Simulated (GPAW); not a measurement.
# The band structure of RuP₂

RuP₂, orthorhombic, space group Pnnm (No. 58); a = 5.117 Å, b = 5.891 Å and c = 2.871 Å. These bands were taken from an LDA calculation by GPAW (a plane-wave cutoff of 450 eV). Dots are the computed points. Zero is the top of the valence band.

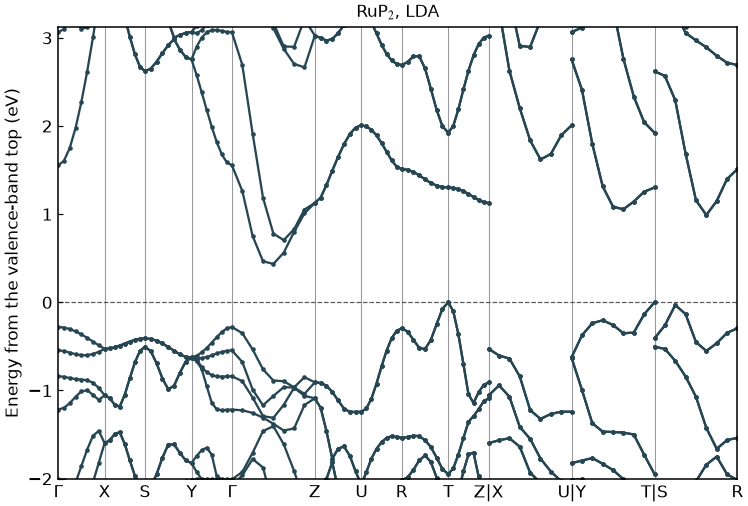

Along this path the valence-band top lies at T and the conduction-band bottom between Z and Γ (about 50 % of the way from Z). That makes an indirect gap of 0.44 eV. Vertical transitions start at 1.23 eV, between Γ and Z (about 38 % of the way from Γ). LDA as a rule gives too small a gap, so the measured one is probably larger. Spin–orbit coupling isn't included.

| point | highest filled (eV) | lowest empty (eV) | difference (eV) |
| --- | --- | --- | --- |
| Γ | −0.28 | 1.55 | 1.83 |
| X | −0.53 | 3.80 | 4.33 |
| S | −0.41 | 2.62 | 3.03 |
| Y | −0.62 | 2.75 | 3.38 |
| Z | −0.91 | 1.13 | 2.04 |
| U | −1.24 | 2.01 | 3.25 |
| R | −0.29 | 1.51 | 1.81 |
| T | 0.00 | 1.30 | 1.30 |

Some of these levels lie outside the frame of the plot.

Wall times in the study that this comes from, which may hold more runs than are used here (GPAW, LDA, P2Ru, 6 atoms, cutoff 450 eV), all on 8 MPI ranks of Arm Neoverse V2, shared host:

| run | k-mesh | wall time |
| --- | --- | --- |
| SCF | 6×4×8 | 13 s |
| bands | – | 15 s |

Each time is that of one step. Some steps read the files of earlier runs, which need not all be listed here.
